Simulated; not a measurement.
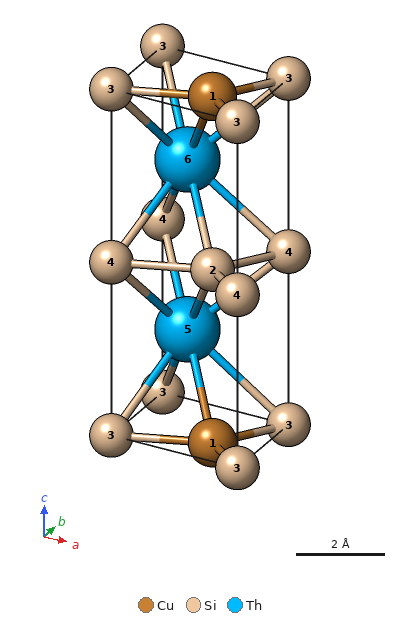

The input geometry (ball-and-stick view of the cell of the calculation, seen slightly off an axis; atoms are numbered from 1 in the order of the input). Near neighbours in the crystal (not all of them lie inside the picture): Cu has 3 Si at 2.40 Å and 6 Th at 3.17 Å; Si has 3 Si at 2.40 Å and 6 Th at 3.12 Å; Si has 3 Cu at 2.40 Å and 6 Th at 3.17 Å; Th has 3 Cu at 3.17 Å and 9 Si at 3.12 to 3.17 Å.

# Run report: Th₂CuSi₃, density-of-states calculation (part 1 of 3)

System: Th₂CuSi₃ (6 atoms in the cell).
Method: DFT r2SCAN+U by linear response, scalar-relativistic, plane waves, PAW, no spin polarisation.

The structure derives from a Materials Project entry. It belongs to a series of runs on one base structure; here: U by self-consistent. Figures and captions count atoms from 1; the log counts them from 0 in places.

Input:
```yaml
crystal:
  lattice:
    - [4.1526591639, 0.0, 0.0]
    - [-2.076329582, 3.5963083292, 0.0]
    - [0.0, 0.0, 8.1383794716]
  atoms:
    - { symbol: Cu, position: [0.6666666667, 0.3333333333, 0.0] }
    - { symbol: Si, position: [0.6666666667, 0.3333333333, 0.5] }
    - { symbol: Si, position: [0.0, 0.0, 0.0] }
    - { symbol: Si, position: [0.0, 0.0, 0.5] }
    - { symbol: Th, position: [0.3333333333, 0.6666666667, 0.2546801153] }
    - { symbol: Th, position: [0.3333333333, 0.6666666667, 0.7453198847] }
basis:
  ecutwfc: 500
  ecutrho_ratio: 4
kpoints:
  mp_grid: { grid: [8, 8, 4] }
hamiltonian:
  xc: r2scan
  hubbard:
    sites: [{ species: Th, l: f, u_eff: self-consistent }]
    lr: { qmesh: [2, 2, 1], max_cycles: 8 }
scf:
  occupations: { method: gaussian, width: 0.05 }
output:
  forces: true
  stress: true
  eigenvalues: true
  populations: true
  hubbard: { sites: [{ species: Th, l: f }] }
  dos: { projected: true, de: 0.02 }
  write_density: true
  write_potential: true
  elf: true
  volumetric_format: npy
```

Run on 8 threads of Arm Neoverse V1, 24 GiB of memory available, shared host.

Command:
```bash
dft run input.yaml --threads 8 --pin off --max-ram 12288MiB --backend cpu --events-out ev --progress --plain --runs-dir out
```

Output:
```
Warning: output.stress: scf.convergence.dr2_threshold = 1e-7 eV (the SCF's general default) is looser than the 6e-10 eV advised for a printed stress (1e-10 eV for each atom of the cell: 6). What an SCF threshold leaves in a stress goes as its square root, and in the free energy as the threshold itself, and one threshold admits the most on a small cell: of the crystals measured, under no hybrid functional and no lock of the moments, on runs that ended without the residual-converged pass, on stresses that held no estimate of that error, the worst erred by over 100 MPa in a component at 1e-7 eV an atom and by under 5 at 1e-10. Set scf.convergence.dr2_threshold to 6e-10 eV or tighter. The threshold is an SCF's pass mark: one that does not reach it within its budget of iterations ends unconverged, or closes short of it on a stop that the run arms, and scf.convergence.dr2_threshold's page says what that costs each kind of run
Cu: projections on atomic orbitals take those of the free atom [Ne] 3s2 3p6 3d10 4s1, of charge +0.00 (hamiltonian.pseudopotentials.projection_atoms); the dataset's partial waves leave at most 2.0e-6 of an orbital's norm unspanned inside its sphere
Si: projections on atomic orbitals take those of the free atom [Ne] 3s2 3p2, of charge +0.00 (hamiltonian.pseudopotentials.projection_atoms); the dataset's partial waves leave at most 6.1e-8 of an orbital's norm unspanned inside its sphere
Th: projections on atomic orbitals take those of the free atom [Xe 4f14 5d10] 5f0 6s2 6p6 6d2 7s2, of charge +0.00 (hamiltonian.pseudopotentials.projection_atoms); the dataset's partial waves leave at most 9.8e-5 of an orbital's norm unspanned inside its sphere
Engine: dft, aarch64-unknown-linux-gnu
Pseudopotentials: kind: paw
Pseudopotential: Cu, paw, valence charge 19, recommended cutoff 500 eV (meta_gga), Cu.paw
Pseudopotential: Si, paw, valence charge 4, recommended cutoff 500 eV (meta_gga), Si.paw
Pseudopotential: Th, paw, valence charge 12, recommended cutoff 500 eV (meta_gga), Th.paw
Functional definition: r2SCAN
  parameter k0 = 0.174
  parameter k1 = 0.065
  parameter a1 = 4.9479
  exchange = r2scan_x(k0 = k0, k1 = k1, a1 = a1)
  correlation = r2scan_c
davidson cushion auto → on  (block headroom 6 < Hubbard manifold empty extent 14; pin scf.eigensolver.cushion to override)
LR-U cycle 1: input U_eff = [0.000, 0.000] eV
Crystal: 6 atoms, lattice volume = 121.541 Å³
Basis set: ecut = 500 eV, 3071 PW (Γ), exchange–correlation on 128×128×240 points (64 copies of the dense FFT grid, shifted against one another)
Bands: 34, of which v1, the nominal top of the filled ones, is band 28 counted from 1 (27 counted from 0)
Symmetry: 12 space group operations
Space group: P-6m2 (ITA 187), of the structure as read, at distance tolerance 5.0e-5 Å
k-points: 30 of 256 (time reversal used)
Non-local potential: Cu, projectors of the file, l = 0: 3, l = 1: 2, l = 2: 3, l = 3: 1
Non-local potential: Si, projectors of the file, l = 0: 2, l = 1: 2, l = 2: 2
Non-local potential: Th, projectors of the file, l = 0: 3, l = 1: 2, l = 2: 2, l = 3: 3
PAW form: soft (Blöchl's): semilocal exchange-correlation on the pseudo side does not see the compensation charge
PAW frozen core: Cu, regenerated for the run's functional (the file was generated under x = pbe(κ = 0.804, μ = 0.2195149727645171), c = pbe(β = 0.06672455060314922))
PAW frozen core: Si, regenerated for the run's functional (the file was generated under x = pbe(κ = 0.804, μ = 0.2195149727645171), c = pbe(β = 0.06672455060314922))
PAW frozen core: Th, regenerated for the run's functional (the file was generated under x = pbe(κ = 0.804, μ = 0.2195149727645171), c = pbe(β = 0.06672455060314922))
PAW one-centre angular grid: Cu, 590 points (default); XC on 160 Gauss nodes
PAW one-centre angular grid: Si, 302 points (default); XC on 160 Gauss nodes
PAW one-centre angular grid: Th, 974 points (default); XC on 160 Gauss nodes
Initial density: superposition of atomic densities (chi_scale 0.1, normalization cell, long waves of neutral atoms under a Hubbard term (reshape's long-wave potential 0.07 eV rms, cloud 3.38 Å wide))
Initial wavefunctions: pseudopotential atomic-orbital guess
Functional: x = r2scan, c = r2scan; τ floored in thin density (d = 2e-4 eV/Å³)
SCF iter   1: F=—  HF=-35057.755616 eV  |F-HF|=—  |Δ(HF+E_count)|=         —  Δρ=6.80e-1  dr2=5.96e2  dr2_τ=2.05e0  ethr=1.00e-1  ⟨swp⟩=4.0  Hψ=3643  notcnv=0
preconditioner: auto → Kerker (q_TF=auto, 2.391 Å⁻¹)  [metal: Δε(μ)=0.016 eV  Ē_g=9.483 eV  σ=0.050 eV  W_gap=0.18  n_scr=36 (ndim 8)  ℏωp=22.1 eV  f_vac=0.000  D(μ)=7.21/eV (n_scr^D=68)]
SCF iter   2: F=—  HF=-35136.891284 eV  |F-HF|=—  |Δ(HF+E_count)|=    7.91e1  Δρ=4.81e-1  dr2=1.68e2  dr2_τ=1.46e0  ethr=1.00e-1  ⟨swp⟩=5.0  Hψ=3395  notcnv=0
SCF iter   3: F=—  HF=-35055.736720 eV  |F-HF|=—  |Δ(HF+E_count)|=    8.12e1  Δρ=2.64e-1  dr2=5.66e1  dr2_τ=2.26e-1  ethr=1.00e-1  ⟨swp⟩=3.9  Hψ=2755  notcnv=0
SCF iter   4: F=—  HF=-35043.081451 eV  |F-HF|=—  |Δ(HF+E_count)|=    1.27e1  Δρ=1.01e-1  dr2=1.15e1  dr2_τ=7.63e-2  ethr=1.00e-1  ⟨swp⟩=3.0  Hψ=2421  notcnv=0
SCF iter   5: F=—  HF=-35043.645876 eV  |F-HF|=—  |Δ(HF+E_count)|=   5.64e-1  Δρ=9.82e-2  dr2=9.49e0  dr2_τ=1.78e-2  ethr=2.10e-2  ⟨swp⟩=4.0  Hψ=2463  notcnv=0  defer=36
iter 6 solved again at ethr=1.18e-3 eV; its pass at ethr=1.73e-2 eV (dr2=6.47e-1 eV) is discarded
SCF iter   6: F=—  HF=-35041.917080 eV  |F-HF|=—  |Δ(HF+E_count)|=    1.73e0  Δρ=1.74e-2  dr2=5.14e-1  dr2_τ=3.87e-3  ethr=1.18e-3  ⟨swp⟩=6.3  Hψ=5775  notcnv=0  defer=4
eigensolver tolerance schedule: the retry pair's looser diagonalisation over-reported the residual by 0.26 of it (diagonalisation noise at 0.28 of the residual, at the tolerance the schedule requests for it); recorded, not acted on — ethr = c·dr2/N_el stays at c = 1.0e-1
SCF iter   7: F=—  HF=-35041.899003 eV  |F-HF|=—  |Δ(HF+E_count)|=   1.81e-2  Δρ=1.67e-2  dr2=3.91e-1  dr2_τ=1.70e-3  ethr=9.34e-4  ⟨swp⟩=2.1  Hψ=2254  notcnv=0
SCF iter   8: F=—  HF=-35041.851598 eV  |F-HF|=—  |Δ(HF+E_count)|=   4.74e-2  Δρ=3.11e-3  dr2=1.38e-2  dr2_τ=1.65e-4  ethr=7.12e-4  ⟨swp⟩=3.3  Hψ=2417  notcnv=0
SCF iter   9: F=—  HF=-35041.854133 eV  |F-HF|=—  |Δ(HF+E_count)|=   2.54e-3  Δρ=2.60e-3  dr2=1.26e-2  dr2_τ=9.87e-5  ethr=2.51e-5  ⟨swp⟩=4.7  Hψ=3377  notcnv=0  defer=1
SCF iter  10: F=—  HF=-35041.852546 eV  |F-HF|=—  |Δ(HF+E_count)|=   1.59e-3  Δρ=2.52e-4  dr2=2.13e-4  dr2_τ=5.11e-6  ethr=2.29e-5  ⟨swp⟩=3.8  Hψ=2313  notcnv=0  defer=1
SCF iter  11: F=—  HF=-35041.852791 eV  |F-HF|=—  |Δ(HF+E_count)|=   2.45e-4  Δρ=4.88e-4  dr2=3.10e-4  dr2_τ=3.96e-6  ethr=3.87e-7  ⟨swp⟩=5.8  Hψ=3851  notcnv=0
SCF iter  12: F=—  HF=-35041.852753 eV  |F-HF|=—  |Δ(HF+E_count)|=   3.81e-5  Δρ=4.84e-4  dr2=1.91e-4  dr2_τ=5.30e-7  ethr=3.87e-7  ⟨swp⟩=4.4  Hψ=2740  notcnv=0
SCF iter  13: F=—  HF=-35041.852734 eV  |F-HF|=—  |Δ(HF+E_count)|=   1.93e-5  Δρ=1.97e-4  dr2=2.91e-5  dr2_τ=2.42e-7  ethr=3.48e-7  ⟨swp⟩=2.0  Hψ=2064  notcnv=0
SCF iter  14: F=—  HF=-35041.852733 eV  |F-HF|=—  |Δ(HF+E_count)|=   1.15e-7  Δρ=2.83e-5  dr2=2.52e-6  dr2_τ=2.02e-8  ethr=5.30e-8  ⟨swp⟩=4.2  Hψ=2460  notcnv=0
SCF iter  15: F=—  HF=-35041.852733 eV  |F-HF|=—  |Δ(HF+E_count)|=   2.32e-7  Δρ=1.68e-5  dr2=5.10e-7  dr2_τ=6.22e-9  ethr=4.58e-9  ⟨swp⟩=4.4  Hψ=2617  notcnv=0
SCF iter  16: F=—  HF=-35041.852733 eV  |F-HF|=—  |Δ(HF+E_count)|=   9.49e-9  Δρ=8.69e-6  dr2=1.23e-7  dr2_τ=4.11e-9  ethr=9.28e-10  ⟨swp⟩=4.9  Hψ=2825  notcnv=0
SCF iter  17: F=—  HF=-35041.852733 eV  |F-HF|=—  |Δ(HF+E_count)|=   2.20e-8  Δρ=1.89e-6  dr2=6.04e-9  dr2_τ=8.55e-11  ethr=2.23e-10  ⟨swp⟩=4.0  Hψ=2659  notcnv=0
SCF iter  18: F=—  HF=-35041.852733 eV  |F-HF|=—  |Δ(HF+E_count)|=   4.43e-9  Δρ=1.68e-6  dr2=9.48e-9  dr2_τ=1.65e-10  ethr=1.10e-11  ⟨swp⟩=5.4  Hψ=3801  notcnv=0
SCF iter  19: F=—  HF=-35041.852733 eV  |F-HF|=—  |Δ(HF+E_count)|=   2.18e-9  Δρ=4.20e-7  dr2=1.43e-10  dr2_τ=4.28e-12  ethr=1.10e-11  ⟨swp⟩=4.5  Hψ=2504  notcnv=0
SCF iter  20: F=-35041.852733 eV  HF=-35041.852733 eV  |F-HF|=0.00e0  |Δ(HF+E_count)|=  6.55e-11  Δρ=9.13e-8  dr2=9.53e-12  dr2_τ=2.47e-13  ethr=1.84e-12 (applied; sched 1.00e-12)  ⟨swp⟩=3.3  Hψ=2206  notcnv=0
SCF 1 converged in 20 iterations: F = -35041.852733 eV  dr2 = 9.53e-12
  greatest PAW one-centre occupation: 1.000 electrons in one spin orbital (limit 2), on the Cu atom at site 0 (counted from 0), in its partial waves of l = 0
NSCF: frozen V_eff on 30 k-points
NSCF: frozen V_eff on 156 k-points
DFPT response loops at q = (0, -0.5, 0) (fractional): preconditioner auto → Kerker (q_TF=auto, 2.391 Å⁻¹) (partly filled bands, converged f_vac=0.000); β = 1.00, the filter's whole step (`scf.mixing.beta` (0.50) is not read by the response loops under this deck's `scf.mixing.preconditioner`; to damp them name `kerker` or `kerker_dos`, under which they read `scf.mixing.beta`, and type it under 1.00, their step now; both keys bind the ground state too); Broyden in place of MSR1
NSCF: frozen V_eff on 35 k-points
DFPT response loops at q = (0, 0, 0) (fractional): mixed as the last ones told, above
LR-U cycle 1: largest |computed − input| of the U and V asked for = 2.0437 eV
LR-U cycle 2: input U_eff = [2.044, 2.044] eV
Initial density: handed on by an earlier stage of this run
Initial wavefunctions: pseudopotential atomic-orbital guess (no wavefunctions were taken with the density)
iter 1 solved again at ethr=1.94e-4 eV; its pass at ethr=1.00e-1 eV (dr2=1.06e-1 eV) is discarded
SCF iter   1: F=—  HF=-35040.981102 eV  |F-HF|=—  |Δ(HF+E_count)|=         —  Δρ=6.41e-3  dr2=8.68e-2  dr2_τ=1.88e-3  ethr=1.94e-4  ⟨swp⟩=8.5  Hψ=8448  notcnv=0
preconditioner: auto → Kerker (q_TF=auto, 2.391 Å⁻¹)  [metal: Δε(μ)=0.084 eV  Ē_g=10.047 eV  σ=0.050 eV  W_gap=0.49  n_scr=36 (ndim 8)  ℏωp=22.1 eV  f_vac=0.000  D(μ)=4.68/eV (n_scr^D=36)]
SCF iter   2: F=—  HF=-35040.968932 eV  |F-HF|=—  |Δ(HF+E_count)|=   1.22e-2  Δρ=4.94e-3  dr2=3.25e-2  dr2_τ=1.83e-3  ethr=1.58e-4  ⟨swp⟩=4.3  Hψ=2701  notcnv=0  defer=2
SCF iter   3: F=—  HF=-35040.966289 eV  |F-HF|=—  |Δ(HF+E_count)|=   2.64e-3  Δρ=5.70e-3  dr2=3.57e-2  dr2_τ=8.79e-4  ethr=5.90e-5  ⟨swp⟩=5.1  Hψ=3429  notcnv=0
iter 4 solved again at ethr=1.40e-6 eV; its pass at ethr=5.90e-5 eV (dr2=7.70e-4 eV) is discarded
SCF iter   4: F=—  HF=-35040.959332 eV  |F-HF|=—  |Δ(HF+E_count)|=   6.96e-3  Δρ=7.33e-4  dr2=9.33e-4  dr2_τ=8.36e-5  ethr=1.40e-6  ⟨swp⟩=5.1  Hψ=6182  notcnv=0
eigensolver tolerance schedule calibrated: the retry pair's looser diagonalisation under-reported the residual by θ = 0.17 (0.11/decade); ethr = c·dr2/N_el runs at the constant in force after the calibration composes with the one it found (an armed cap, an earlier calibration), c = 8.6e-2
SCF iter   5: F=—  HF=-35040.959508 eV  |F-HF|=—  |Δ(HF+E_count)|=   1.76e-4  Δρ=2.88e-4  dr2=2.38e-4  dr2_τ=1.15e-5  ethr=1.40e-6  ⟨swp⟩=3.7  Hψ=2654  notcnv=0
SCF iter   6: F=—  HF=-35040.959460 eV  |F-HF|=—  |Δ(HF+E_count)|=   4.76e-5  Δρ=1.38e-4  dr2=3.01e-5  dr2_τ=9.13e-7  ethr=3.74e-7  ⟨swp⟩=4.0  Hψ=2685  notcnv=0
SCF iter   7: F=—  HF=-35040.959469 eV  |F-HF|=—  |Δ(HF+E_count)|=   8.32e-6  Δρ=8.71e-5  dr2=7.92e-6  dr2_τ=9.95e-8  ethr=4.73e-8  ⟨swp⟩=5.2  Hψ=3060  notcnv=0
SCF iter   8: F=—  HF=-35040.959468 eV  |F-HF|=—  |Δ(HF+E_count)|=   7.13e-7  Δρ=1.36e-5  dr2=2.30e-7  dr2_τ=2.70e-9  ethr=1.24e-8  ⟨swp⟩=3.9  Hψ=2476  notcnv=0
SCF iter   9: F=—  HF=-35040.959468 eV  |F-HF|=—  |Δ(HF+E_count)|=   1.89e-7  Δρ=1.13e-5  dr2=1.67e-7  dr2_τ=4.42e-9  ethr=3.62e-10  ⟨swp⟩=5.1  Hψ=3362  notcnv=0
SCF iter  10: F=—  HF=-35040.959468 eV  |F-HF|=—  |Δ(HF+E_count)|=   1.77e-8  Δρ=2.16e-6  dr2=5.17e-9  dr2_τ=6.40e-11  ethr=2.62e-10  ⟨swp⟩=4.2  Hψ=2415  notcnv=0
SCF iter  11: F=—  HF=-35040.959468 eV  |F-HF|=—  |Δ(HF+E_count)|=   4.39e-9  Δρ=1.91e-6  dr2=4.05e-9  dr2_τ=7.18e-11  ethr=8.13e-12  ⟨swp⟩=5.5  Hψ=3668  notcnv=0
SCF iter  12: F=—  HF=-35040.959468 eV  |F-HF|=—  |Δ(HF+E_count)|=  6.40e-10  Δρ=4.96e-7  dr2=2.39e-10  dr2_τ=2.04e-12  ethr=6.37e-12  ⟨swp⟩=4.1  Hψ=2496  notcnv=0
SCF iter  13: F=—  HF=-35040.959468 eV  |F-HF|=—  |Δ(HF+E_count)|=  7.28e-11  Δρ=1.76e-7  dr2=3.88e-11  dr2_τ=1.10e-12  ethr=1.88e-12 (applied; sched 1.00e-12)  ⟨swp⟩=3.9  Hψ=2237  notcnv=0
SCF iter  14: F=-35040.959468 eV  HF=-35040.959468 eV  |F-HF|=1.46e-11  |Δ(HF+E_count)|=  7.28e-12  Δρ=5.81e-8  dr2=7.43e-12  dr2_τ=1.72e-13  ethr=1.63e-12 (applied; sched 1.00e-12)  ⟨swp⟩=2.0  Hψ=2065  notcnv=0
SCF 2 converged in 14 iterations: F = -35040.959468 eV  dr2 = 7.43e-12
NSCF: frozen V_eff on 30 k-points
NSCF: frozen V_eff on 156 k-points
DFPT response loops at q = (0, -0.5, 0) (fractional): mixed as the last ones told, above
NSCF: frozen V_eff on 35 k-points
DFPT response loops at q = (0, 0, 0) (fractional): mixed as the last ones told, above
LR-U cycle 2: largest |computed − input| of the U and V asked for = 0.2197 eV
LR-U cycle 3: input U_eff = [1.824, 1.824] eV
iter 1 solved again at ethr=1.27e-5 eV; its pass at ethr=1.00e-1 eV (dr2=6.99e-3 eV) is discarded
```

Timing: the run behind this (6 atoms in its input) took 3.2 min on 8 threads of Arm Neoverse V1. The machine was shared, and the program was a development build.
